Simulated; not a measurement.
# C_In in In2O3 (R-3c), charge −1

Aim: the structure, spin and electronic states of C_In in In2O3 (R-3c) with charge −1. The model is a cell of 80 host atoms with 1 In taken out and 1 C put in.

Program: an electronic-structure code. Level of theory: plane-wave PAW DFT, r2SCAN; relaxation and single points of a defect supercell at fixed charge in a uniform background. Results are calculated unless marked as measured.

**1. Starting point**

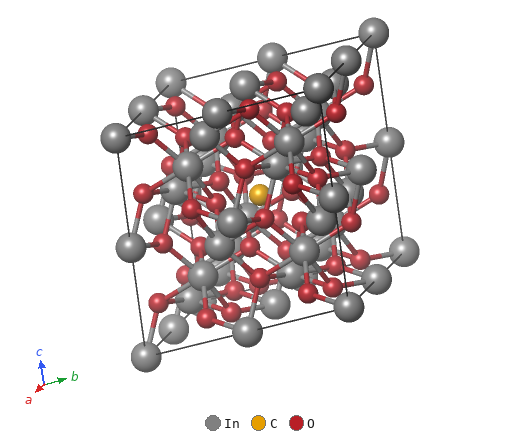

The cell as given, slightly off an axis (indium grey, carbon orange, oxygen red). Bonds to atoms that aren't drawn are left out. Some periodic images of atoms are drawn too.

The cell holds 80 atoms: 31 In, 1 C and 48 O. Its edges and angles: a = 11.607 Å, b = 11.607 Å, c = 11.607 Å, α = 56.7°, β = 56.7°, γ = 56.7°. It derives from In2O3 (space group R-3c). Nearest the centre at fractional (0.429, 0.429, 0.429): C2 at 0.00 Å, O50 at 2.13 Å, O28 at 2.13 Å, O19 at 2.13 Å, O27 at 2.26 Å, O16 at 2.26 Å, O45 at 2.26 Å, In1 at 3.12 Å. The cell carries charge −1.

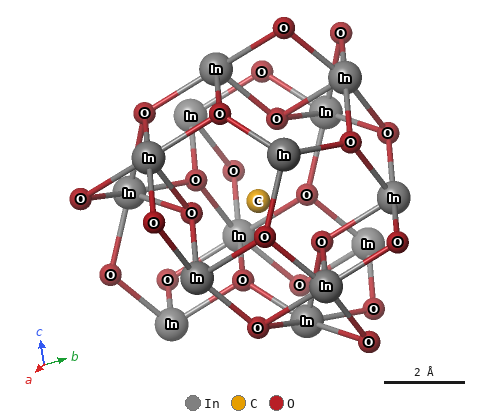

The atoms within 5 Å of the centre.

Known beforehand: the electronic dielectric constant, (5.22, 5.22, 4.98), and the static one, (12.14, 12.14, 15.15), computed on the host (DFPT, PBEsol, on the r2SCAN cell), and a cell off the functional's own equilibrium shifts the ionic part.

The cell's shortest repeat is 11.0 Å.

**2. Geometry, r2SCAN**

Each atom starts 0.05 Å or so off its site in a random direction: a symmetric start keeps its symmetry, and would miss off-centre moves and Jahn–Teller distortions. Forces are taken at one point at (¼, ¼, ¼). The cell holds 1 electron more than the neutral one, with a uniform background that keeps it neutral on the whole.

File qm1.relax/input.yaml:

```yaml
crystal:
  lattice:
    - [5.50869548, 3.18044685, 9.70899349]
    - [-5.50869548, 3.18044685, 9.70899349]
    - [0.0, -6.36089361, 9.70899352]
  atoms:
    - { symbol: In, position: [0.32146711, 0.32146711, 0.32146711] }
    - { symbol: C, position: [0.42853289, 0.42853289, 0.42853289] }
    - { symbol: In, position: [0.17853289, 0.17853289, 0.17853289] }
    - { symbol: In, position: [0.07146711, 0.07146711, 0.07146711] }
    - { symbol: O, position: [0.02329444, 0.375, 0.22670556] }
    - { symbol: O, position: [0.375, 0.22670556, 0.02329444] }
    - { symbol: O, position: [0.22670556, 0.02329444, 0.375] }
    - { symbol: O, position: [0.47670556, 0.125, 0.27329444] }
    - { symbol: O, position: [0.27329444, 0.47670556, 0.125] }
    - { symbol: O, position: [0.125, 0.27329444, 0.47670556] }
    - { symbol: In, position: [0.32146711, 0.32146711, 0.82146711] }
    - { symbol: In, position: [0.42853289, 0.42853289, 0.92853289] }
    - { symbol: In, position: [0.17853289, 0.17853289, 0.67853289] }
    - { symbol: In, position: [0.07146711, 0.07146711, 0.57146711] }
    - { symbol: O, position: [0.02329444, 0.375, 0.72670556] }
    - { symbol: O, position: [0.375, 0.22670556, 0.52329444] }
    - { symbol: O, position: [0.22670556, 0.02329444, 0.875] }
    - { symbol: O, position: [0.47670556, 0.125, 0.77329444] }
    - { symbol: O, position: [0.27329444, 0.47670556, 0.625] }
    - { symbol: O, position: [0.125, 0.27329444, 0.97670556] }
    - { symbol: In, position: [0.32146711, 0.82146711, 0.32146711] }
    - { symbol: In, position: [0.42853289, 0.92853289, 0.42853289] }
    - { symbol: In, position: [0.17853289, 0.67853289, 0.17853289] }
    - { symbol: In, position: [0.07146711, 0.57146711, 0.07146711] }
    - { symbol: O, position: [0.02329444, 0.875, 0.22670556] }
    - { symbol: O, position: [0.375, 0.72670556, 0.02329444] }
    - { symbol: O, position: [0.22670556, 0.52329444, 0.375] }
    - { symbol: O, position: [0.47670556, 0.625, 0.27329444] }
    - { symbol: O, position: [0.27329444, 0.97670556, 0.125] }
    - { symbol: O, position: [0.125, 0.77329444, 0.47670556] }
    - { symbol: In, position: [0.32146711, 0.82146711, 0.82146711] }
    - { symbol: In, position: [0.42853289, 0.92853289, 0.92853289] }
    - { symbol: In, position: [0.17853289, 0.67853289, 0.67853289] }
    - { symbol: In, position: [0.07146711, 0.57146711, 0.57146711] }
    - { symbol: O, position: [0.02329444, 0.875, 0.72670556] }
    - { symbol: O, position: [0.375, 0.72670556, 0.52329444] }
    - { symbol: O, position: [0.22670556, 0.52329444, 0.875] }
    - { symbol: O, position: [0.47670556, 0.625, 0.77329444] }
    - { symbol: O, position: [0.27329444, 0.97670556, 0.625] }
    - { symbol: O, position: [0.125, 0.77329444, 0.97670556] }
    - { symbol: In, position: [0.82146711, 0.32146711, 0.32146711] }
    - { symbol: In, position: [0.92853289, 0.42853289, 0.42853289] }
    - { symbol: In, position: [0.67853289, 0.17853289, 0.17853289] }
    - { symbol: In, position: [0.57146711, 0.07146711, 0.07146711] }
    - { symbol: O, position: [0.52329444, 0.375, 0.22670556] }
    - { symbol: O, position: [0.875, 0.22670556, 0.02329444] }
    - { symbol: O, position: [0.72670556, 0.02329444, 0.375] }
    - { symbol: O, position: [0.97670556, 0.125, 0.27329444] }
    - { symbol: O, position: [0.77329444, 0.47670556, 0.125] }
    - { symbol: O, position: [0.625, 0.27329444, 0.47670556] }
    - { symbol: In, position: [0.82146711, 0.32146711, 0.82146711] }
    - { symbol: In, position: [0.92853289, 0.42853289, 0.92853289] }
    - { symbol: In, position: [0.67853289, 0.17853289, 0.67853289] }
    - { symbol: In, position: [0.57146711, 0.07146711, 0.57146711] }
    - { symbol: O, position: [0.52329444, 0.375, 0.72670556] }
    - { symbol: O, position: [0.875, 0.22670556, 0.52329444] }
    - { symbol: O, position: [0.72670556, 0.02329444, 0.875] }
    - { symbol: O, position: [0.97670556, 0.125, 0.77329444] }
    - { symbol: O, position: [0.77329444, 0.47670556, 0.625] }
    - { symbol: O, position: [0.625, 0.27329444, 0.97670556] }
    - { symbol: In, position: [0.82146711, 0.82146711, 0.32146711] }
    - { symbol: In, position: [0.92853289, 0.92853289, 0.42853289] }
    - { symbol: In, position: [0.67853289, 0.67853289, 0.17853289] }
    - { symbol: In, position: [0.57146711, 0.57146711, 0.07146711] }
    - { symbol: O, position: [0.52329444, 0.875, 0.22670556] }
    - { symbol: O, position: [0.875, 0.72670556, 0.02329444] }
    - { symbol: O, position: [0.72670556, 0.52329444, 0.375] }
    - { symbol: O, position: [0.97670556, 0.625, 0.27329444] }
    - { symbol: O, position: [0.77329444, 0.97670556, 0.125] }
    - { symbol: O, position: [0.625, 0.77329444, 0.47670556] }
    - { symbol: In, position: [0.82146711, 0.82146711, 0.82146711] }
    - { symbol: In, position: [0.92853289, 0.92853289, 0.92853289] }
    - { symbol: In, position: [0.67853289, 0.67853289, 0.67853289] }
    - { symbol: In, position: [0.57146711, 0.57146711, 0.57146711] }
    - { symbol: O, position: [0.52329444, 0.875, 0.72670556] }
    - { symbol: O, position: [0.875, 0.72670556, 0.52329444] }
    - { symbol: O, position: [0.72670556, 0.52329444, 0.875] }
    - { symbol: O, position: [0.97670556, 0.625, 0.77329444] }
    - { symbol: O, position: [0.77329444, 0.97670556, 0.625] }
    - { symbol: O, position: [0.625, 0.77329444, 0.97670556] }
  host:
    repeats: [2, 2, 2]
    atoms:
      - { symbol: In, position: [0.64293421, 0.64293421, 0.64293421] }
      - { symbol: In, position: [0.85706579, 0.85706579, 0.85706579] }
      # ... 8 more atoms of the perfect host
total_charge: -1
basis:
  ecutwfc: 500
  xc_grid: 2
hamiltonian:
  xc: r2scan
  pseudopotentials: { kind: paw, paw: { folder: soft_1 } }
kpoints:
  mp_grid: { grid: [1, 1, 1], shift: [0.25, 0.25, 0.25] }
scf:
  occupations: { method: fixed }
  max_iter: 80
output:
  forces: true
  charged_corrections:
    epsilon: [5.22, 5.22, 4.98]
    static_epsilon: [12.14, 12.14, 15.15]
    defect_position: [0.428533, 0.428533, 0.428533]
relax:
  f_tol: 0.02
  max_steps: 80
  random_displacement: { amplitude: 0.05, seed: 66 }
checkpoint:
  write: "../qm1.relax.run"
  compress: false
  write_wavefunctions: true
  write_every: 100000
```

The run is started by

```
$ dft run input.yaml --threads 4 --pin off --max-ram 15073MiB --backend cpu --events-out ev --progress --plain --runs-dir out
```

Numbers of over 12 decimals in the logs are rounded to 6 here.

Log:

```text
[... repeated set-up lines and file paths are left out, and long positions are rounded to six places ...]
Engine: dft, aarch64-unknown-linux-gnu
Pseudopotentials: kind: paw
Pseudopotential: In, paw, valence charge 13, recommended cutoff 500 eV (meta_gga), soft_1/In.paw
Pseudopotential: C, paw, valence charge 4, recommended cutoff 500 eV (meta_gga), soft_1/C.paw
Pseudopotential: O, paw, valence charge 6, recommended cutoff 500 eV (meta_gga), soft_1/O.paw
Functional definition: r2SCAN
  parameter k0 = 0.174
  parameter k1 = 0.065
  parameter a1 = 4.9479
  exchange = r2scan_x(k0 = k0, k1 = k1, a1 = a1)
  correlation = r2scan_c
Crystal: 80 atoms, lattice volume = 1020.616 Å³
Basis set: ecut = 500 eV, 25859 PW (Γ), exchange–correlation on 180×180×180 points (8 copies of the dense FFT grid, shifted against one another)
Bands: 428, of which v1, the nominal top of the filled ones, is band 348 counted from 1 (347 counted from 0)
Symmetry: 1 space group operations
k-points: 1
Non-local potential: In, projectors of the file, l = 0: 2, l = 1: 2, l = 2: 2, l = 3: 1
Non-local potential: C, projectors of the file, l = 0: 2, l = 1: 2, l = 2: 1
Non-local potential: O, projectors of the file, l = 0: 2, l = 1: 2, l = 2: 1
PAW form: soft (Blöchl's): semilocal exchange-correlation on the pseudo side does not see the compensation charge
PAW frozen core: In, regenerated for the run's functional (the file was generated under x = pbe(κ = 0.804, μ = 0.219515), c = pbe(β = 0.066725))
PAW frozen core: C, regenerated for the run's functional (the file was generated under x = pbe(κ = 0.804, μ = 0.219515), c = pbe(β = 0.066725))
PAW frozen core: O, regenerated for the run's functional (the file was generated under x = pbe(κ = 0.804, μ = 0.219515), c = pbe(β = 0.066725))
PAW one-centre angular grid: In, 590 points (default); XC on 160 Gauss nodes
PAW one-centre angular grid: C, 302 points (default); XC on 219 of its mesh's 2255 points in the sphere
PAW one-centre angular grid: O, 302 points (default); XC on 160 Gauss nodes
Initial density: superposition of atomic densities (chi_scale 0.1, normalization cell, long waves kept (reshape's long-wave potential 0.40 eV rms))
Initial wavefunctions: pseudopotential atomic-orbital guess
Functional: x = r2scan, c = r2scan; τ floored in thin density (d = 2e-4 eV/Å³)
SCF iter   1: F=—  HF=-201518.118250 eV  |F-HF|=—  |Δ(HF+E_count)|=         —  Δρ=7.51e-2  dr2=5.87e1  dr2_τ=4.11e0  ethr=3.10e-3  ⟨swp⟩=5.0  Hψ=1234  notcnv=0  defer=78
preconditioner: auto → Resta (q_TF=auto, 2.560 Å⁻¹)  ε∞=4.0  [insulator: Δε(μ)=1.058 eV  Ē_g=17.622 eV  n_scr=294 (ndim 8)  ℏωp=30.7 eV  f_vac=0.000  ε∞_Penn≈4.0]
SCF iter   2: F=—  HF=-201511.355113 eV  |F-HF|=—  |Δ(HF+E_count)|=    6.76e0  Δρ=3.89e-2  dr2=1.02e1  dr2_τ=7.60e-1  ethr=3.10e-3  ⟨swp⟩=4.0  Hψ=821  notcnv=0  defer=75
SCF iter   3: F=—  HF=-201511.028693 eV  |F-HF|=—  |Δ(HF+E_count)|=   3.26e-1  Δρ=1.79e-2  dr2=2.75e0  dr2_τ=2.70e-1  ethr=1.47e-3  ⟨swp⟩=2.0  Hψ=774  notcnv=0  defer=75
SCF iter   4: F=—  HF=-201510.937999 eV  |F-HF|=—  |Δ(HF+E_count)|=   9.07e-2  Δρ=9.44e-3  dr2=9.37e-1  dr2_τ=1.12e-1  ethr=3.95e-4  ⟨swp⟩=3.0  Hψ=782  notcnv=0  defer=78
SCF iter   5: F=—  HF=-201510.814591 eV  |F-HF|=—  |Δ(HF+E_count)|=   1.23e-1  Δρ=2.43e-3  dr2=4.48e-2  dr2_τ=4.62e-3  ethr=1.35e-4  ⟨swp⟩=3.0  Hψ=662  notcnv=0  defer=78
SCF iter   6: F=—  HF=-201510.831442 eV  |F-HF|=—  |Δ(HF+E_count)|=   1.69e-2  Δρ=8.86e-4  dr2=7.85e-3  dr2_τ=6.57e-4  ethr=6.44e-6  ⟨swp⟩=2.0  Hψ=661  notcnv=0  defer=78
SCF iter   7: F=—  HF=-201510.833274 eV  |F-HF|=—  |Δ(HF+E_count)|=   1.83e-3  Δρ=4.54e-4  dr2=2.10e-3  dr2_τ=2.21e-4  ethr=1.13e-6  ⟨swp⟩=2.0  Hψ=736  notcnv=0  defer=78
SCF iter   8: F=—  HF=-201510.833111 eV  |F-HF|=—  |Δ(HF+E_count)|=   1.63e-4  Δρ=1.41e-4  dr2=2.00e-4  dr2_τ=2.34e-5  ethr=3.01e-7  ⟨swp⟩=2.0  Hψ=661  notcnv=0  defer=78
SCF iter   9: F=—  HF=-201510.833109 eV  |F-HF|=—  |Δ(HF+E_count)|=   2.68e-6  Δρ=4.67e-5  dr2=2.07e-5  dr2_τ=2.26e-6  ethr=2.88e-8  ⟨swp⟩=2.0  Hψ=698  notcnv=0  defer=78
SCF iter  10: F=-201510.833115 eV  HF=-201510.833116 eV  |F-HF|=1.93e-6  |Δ(HF+E_count)|=   7.73e-6  Δρ=2.22e-5  dr2=4.54e-6  dr2_τ=4.51e-7  ethr=1.44e-9  ⟨swp⟩=4.0  Hψ=1130  notcnv=0
SCF 1 converged in 10 iterations: F = -201510.833115 eV  dr2 = 4.54e-6
  greatest PAW one-centre occupation: 0.990 electrons in one spin orbital (limit 2), on the In atom at site 71 (counted from 0), in its partial waves of l = 2
relax step   1: F+E_penalty+E_count = -201510.83311452 eV  Δ(F+E_penalty+E_count) = +0.000e0 eV  max|allowed force component| = 1.592e0 eV/Å  Δτ_max = 0.0000 Å  (10 SCF iters, dr2 threshold 1.00e-5 eV, accepted)
[... the SCF cycles and remarks between the steps are left out from here to the last step ...]
relax step   2: F+E_penalty+E_count = -201512.20450299 eV  Δ(F+E_penalty+E_count) = -1.371e0 eV  max|allowed force component| = 1.111e0 eV/Å  Δτ_max = 0.1459 Å  (7 SCF iters, dr2 threshold 1.00e-4 eV, accepted)
relax step   3: F+E_penalty+E_count = -201512.96847884 eV  Δ(F+E_penalty+E_count) = -7.640e-1 eV  max|allowed force component| = 1.185e0 eV/Å  Δτ_max = 0.1930 Å  (7 SCF iters, dr2 threshold 7.71e-5 eV, accepted)
relax step   4: F+E_penalty+E_count = -201513.78742621 eV  Δ(F+E_penalty+E_count) = -8.189e-1 eV  max|allowed force component| = 2.560e0 eV/Å  Δτ_max = 0.1954 Å  (7 SCF iters, dr2 threshold 1.00e-4 eV, accepted)
relax step   5: F+E_penalty+E_count = -201515.18530022 eV  Δ(F+E_penalty+E_count) = -1.398e0 eV  max|allowed force component| = 3.223e0 eV/Å  Δτ_max = 0.1906 Å  (8 SCF iters, dr2 threshold 1.00e-4 eV, accepted)
relax step   6: F+E_penalty+E_count = -201516.97515608 eV  Δ(F+E_penalty+E_count) = -1.790e0 eV  max|allowed force component| = 8.622e0 eV/Å  Δτ_max = 0.1948 Å  (7 SCF iters, dr2 threshold 1.00e-4 eV, accepted)
relax step   7: F+E_penalty+E_count = -201518.19367037 eV  Δ(F+E_penalty+E_count) = -1.219e0 eV  max|allowed force component| = 4.432e0 eV/Å  Δτ_max = 0.1949 Å  (6 SCF iters, dr2 threshold 1.00e-4 eV, accepted)
relax step   8: F+E_penalty+E_count = -201518.46014341 eV  Δ(F+E_penalty+E_count) = -2.665e-1 eV  max|allowed force component| = 2.212e0 eV/Å  Δτ_max = 0.0813 Å  (6 SCF iters, dr2 threshold 1.00e-4 eV, accepted)
relax step   9: F+E_penalty+E_count = -201518.74410166 eV  Δ(F+E_penalty+E_count) = -2.840e-1 eV  max|allowed force component| = 3.130e-1 eV/Å  Δτ_max = 0.1040 Å  (6 SCF iters, dr2 threshold 1.00e-4 eV, accepted)
relax step  10: F+E_penalty+E_count = -201518.74964456 eV  Δ(F+E_penalty+E_count) = -5.543e-3 eV  max|allowed force component| = 4.460e-1 eV/Å  Δτ_max = 0.0937 Å  (7 SCF iters, dr2 threshold 6.12e-6 eV, accepted)
relax step  11: F+E_penalty+E_count = -201518.78188588 eV  Δ(F+E_penalty+E_count) = -3.224e-2 eV  max|allowed force component| = 1.121e-1 eV/Å  Δτ_max = 0.0422 Å  (6 SCF iters, dr2 threshold 1.24e-5 eV, accepted)
relax step  12: F+E_penalty+E_count = -201518.78437853 eV  Δ(F+E_penalty+E_count) = -2.493e-3 eV  max|allowed force component| = 2.098e-2 eV/Å  Δτ_max = 0.0219 Å  (6 SCF iters, dr2 threshold 7.93e-7 eV, accepted)
SCF iter   1: F=—  HF=-201518.782475 eV  |F-HF|=—  |Δ(HF+E_count)|=         —  Δρ=2.18e-4  dr2=2.63e-4  dr2_τ=2.12e-3  ethr=4.90e-7  ⟨swp⟩=5.0  Hψ=959  notcnv=0  defer=78
SCF iter   2: F=—  HF=-201518.782928 eV  |F-HF|=—  |Δ(HF+E_count)|=   4.53e-4  Δρ=9.30e-5  dr2=3.63e-5  dr2_τ=4.17e-6  ethr=3.78e-8  ⟨swp⟩=2.0  Hψ=812  notcnv=0  defer=74
SCF iter   3: F=—  HF=-201518.784466 eV  |F-HF|=—  |Δ(HF+E_count)|=   1.54e-3  Δρ=3.00e-5  dr2=5.35e-6  dr2_τ=6.24e-7  ethr=5.22e-9  ⟨swp⟩=2.0  Hψ=703  notcnv=0  defer=73
SCF iter   4: F=—  HF=-201518.784470 eV  |F-HF|=—  |Δ(HF+E_count)|=   3.86e-6  Δρ=1.72e-5  dr2=2.53e-6  dr2_τ=3.01e-7  ethr=7.68e-10  ⟨swp⟩=2.0  Hψ=703  notcnv=0  defer=73
SCF iter   5: F=—  HF=-201518.784469 eV  |F-HF|=—  |Δ(HF+E_count)|=   3.38e-7  Δρ=3.32e-6  dr2=1.50e-7  dr2_τ=9.24e-9  ethr=3.63e-10  ⟨swp⟩=2.0  Hψ=703  notcnv=0  defer=73
SCF iter   6: F=-201518.784469 eV  HF=-201518.784469 eV  |F-HF|=1.46e-9  |Δ(HF+E_count)|=   1.28e-8  Δρ=1.47e-6  dr2=1.71e-8  dr2_τ=1.96e-9  ethr=1.44e-11  ⟨swp⟩=4.0  Hψ=1428  notcnv=0
SCF 13 converged in 6 iterations: F = -201518.784469 eV  dr2 = 1.71e-8
relax step  13: F+E_penalty+E_count = -201518.78446932 eV  Δ(F+E_penalty+E_count) = -9.080e-5 eV  max|allowed force component| = 3.981e-3 eV/Å  Δτ_max = 0.0030 Å  (6 SCF iters, accepted)
NSCF: frozen V_eff on 1 k-points
the band table was solved once a step of the walk had ended and its energy, with any forces and stress, was formed, with the checks that follow a solve (1676 applications of the Hamiltonian). They found nothing against the state; [...]
iter 1 solved again at ethr=2.48e-12 eV; its pass at ethr=3.10e-3 eV (dr2=1.73e-8 eV) is discarded
SCF iter   1: F=—  HF=-201518.784469 eV  |F-HF|=—  |Δ(HF+E_count)|=         —  Δρ=1.47e-6  dr2=1.71e-8  dr2_τ=1.96e-9  ethr=2.48e-12  ⟨swp⟩=2.0  Hψ=1522  notcnv=0
SCF iter   2: F=-201518.784469 eV  HF=-201518.784469 eV  |F-HF|=2.10e-9  |Δ(HF+E_count)|=   3.09e-9  Δρ=6.53e-7  dr2=3.69e-9  dr2_τ=4.34e-10  ethr=2.46e-12  ⟨swp⟩=3.0  Hψ=1128  notcnv=0
SCF 14 converged in 2 iterations: F = -201518.784469 eV  dr2 = 3.69e-9
NSCF: frozen V_eff on 1 k-points
the band table was solved once a step of the walk had ended and its energy, with any forces and stress, was formed, with the checks that follow a solve (1183 applications of the Hamiltonian). They found nothing against the state; [...]
SCF converged after 2 iterations
Free energy (F): -201518.784469 eV
Harris-Foulkes:  -201518.784469 eV  (|F-HF|=2.10e-9)
Internal energy: -201518.784469 eV  (E = F + TS)
E sigma→0 (E₀):  -201518.784469 eV
Fermi energy:    10.355741 eV
--- Per-component energies (eV) ---
  E_band       = -382.506261
  E_kinetic    = 15083.677327
  E_local      = -45007.223067  (includes V_loc(G=0)·N_el)
  E_nonlocal   = 12751.231066
  E_hartree    = 17698.409278
  E_xc         = -7494.376342
  E_vxc        = -7842.360233  (∫ρ·V_xc dr)
  E_paw        = -139464.146474  (= ΣΔE_a)
  E_vpaw       = -11270.969659  (= ΣTr[D̂ρ^β])
  E_aug_tail   = 0.009879  (compensation charges beyond the density's cutoff)
  E_vtau       = 506.310266  (kinetic-family band-sum trace: ∫τ·v_τ [+ j·A + Jᵃ·Aᵃ] dr)
  E_ewald      = -55114.740225
  E_core_change = 28.374089  (= ΣΔE_core)
  E_smearing   = -0.000000  (= −TS)
  E_closure    = -0.000000  (closes the sum)
  E_deformation_potential = -17.394234  (in the stress; not in F)
  Σ components = -201518.784469   (vs F -201518.784469, Δ=0.00e0)
--- Forces (eV/Å), atoms counted from 1 ---
  atom   1  In    -0.00002831    -0.00013359     0.00011336
  atom   2  C     -0.00056406    -0.00082110    -0.00397559
  [... 13 atoms left out ...]
  atom  16  O      0.00075225    -0.00082150    -0.00023300
  [... 2 atoms left out ...]
  atom  19  O      0.00093356     0.00219831     0.00046193
  [... 7 atoms left out ...]
  atom  27  O     -0.00103120    -0.00029438    -0.00018487
  atom  28  O      0.00095212    -0.00186213     0.00064112
  [... 5 atoms left out ...]
  atom  34  In     0.00015338    -0.00011606    -0.00092189
  [... 10 atoms left out ...]
  atom  45  O      0.00024799     0.00113259    -0.00034947
  [... 4 atoms left out ...]
  atom  50  O     -0.00162355     0.00043598     0.00049285
  [... 13 atoms left out ...]
  atom  64  In    -0.00011339     0.00035074    -0.00103667
  [... 16 atoms left out ...]
  max |Σ_I F_I| component: 2.33e-4 eV/Å
--- Charged-cell corrections in eV (Makov–Payne, q = -1.000 e, ε = [12.140, 12.140, 15.150]) ---
  F (periodic)     = -201518.784469  (uncorrected; the corrections below are reported, never added to it)
  E_corr1          = +0.158000  (monopole, q²α_M/2ε̄L, of the cell on which ε is isotropic)
  F Makov-Payne    = -201518.626470  (F + E_corr1; no measured alignment; for a localised charge, not one spread in a band: unchecked)
  no potential alignment in this run, which stands beside a crystal: run the host's input off dft write-host-input, and read the two finished runs by dft place-levels (neither reads a slab, a wire or a sheet, whose cell leaves a vacuum)
--- Band table (eV) ---
  k-point 0: bands = ["-14.6430", "-11.5592", "-11.5590", "-10.1971", [... 420 left out ...] "19.4678", "19.5394", "19.6200", "19.6820"]
--- Relaxed structure (13 steps of the walk, 13 accepted, 0 SCFs on fresh bases) ---
  F+E_penalty+E_count = -201518.78446932 eV   max|allowed force component| = 3.981e-3 eV/Å
  atoms:
    - { symbol: In, position: [0.326977, 0.327530, 0.327762] }
    - { symbol: C, position: [0.458444, 0.458987, 0.459219] }
    [... 13 atoms left out ...]
    - { symbol: O, position: [0.370612, 0.208811, 0.528587] }
    [... 2 atoms left out ...]
    - { symbol: O, position: [0.338757, 0.464315, 0.575115] }
    [... 7 atoms left out ...]
    - { symbol: O, position: [0.208259, 0.528353, 0.371399] }
    - { symbol: O, position: [0.463770, 0.574882, 0.339532] }
    [... 5 atoms left out ...]
    - { symbol: In, position: [0.074928, 0.572923, 0.561032] }
    [... 10 atoms left out ...]
    - { symbol: O, position: [0.527801, 0.371163, 0.209053] }
    [... 4 atoms left out ...]
    - { symbol: O, position: [0.574336, 0.339302, 0.464550] }
    [... 13 atoms left out ...]
    - { symbol: In, position: [0.572369, 0.560796, 0.075721] }
    [... 16 atoms left out ...]
```

It took 9.6 min on 4 threads of Arm Neoverse V1, shared host; peak memory 3.7 GiB; 38 min of CPU time.

[end of part 1 of 2]

[Logs are printed without paths, hosts, clocks, repeated set-up lines and the standing remarks that a program may print on its own settings, such as how far it seeks lower states.]

[Hosts, paths, dates, database ids (printed as entryN), source tags and the programs' standing remarks are cut or masked in the printed files.]

[A defect's name tells the site on which it was built; relaxed atoms can leave that site.]

[For some hosts the program warned that the k-mesh of the response run may be too coarse for force constants and the static dielectric constant; such warnings are not shown here.]
